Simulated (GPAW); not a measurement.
# The O K absorption edge of IrO₃ beside the emission into the same level

IrO₃ (space group Pm3̄m, No. 221), a = 3.791 Å. The nearest neighbours of the O atom in question are two Ir at 1.90 Å. The O K edge was computed with LDA in GPAW, from dipole transitions into the empty bands. The core level stays filled, so the final states are those of the ground state. The lines are broadened by a Gaussian of 0.9 eV full width that widens to 3.5 eV at 25 eV.

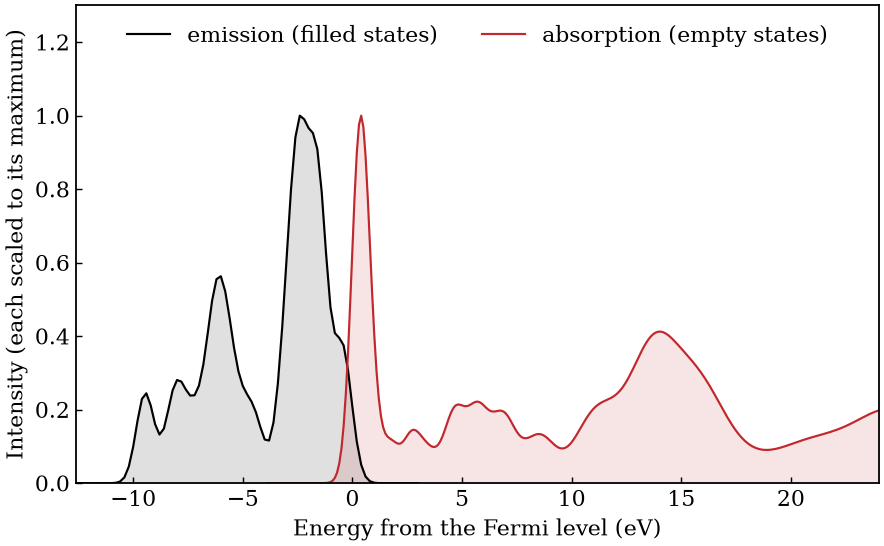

The emission is strongest 2.3 eV below the Fermi level, the absorption 0.4 eV above it. There is no gap on the mesh used, so the filled and empty parts meet. Both parts show the p character at the O atom: emission that of the filled bands, absorption that of the empty ones. Such bands belong to the neighbours as well. The missing core hole would change the absorption, in the first few eV most of all. The run says nothing on whether this crystal structure is the stable one.

Run times and hardware (GPAW, LDA, IrO3, 4 atoms, cutoff 500 eV), all on 4 MPI ranks of Intel Xeon Platinum 8559C (Emerald Rapids), shared host:

| run | k-mesh | spectrum's k-mesh | empty bands | wall time |
| --- | --- | --- | --- | --- |
| SCF | 7×7×7 | – | – | 7.8 s |
| core-level spectrum | 9×9×9 | 7×7×7 | 41 | 51 s |
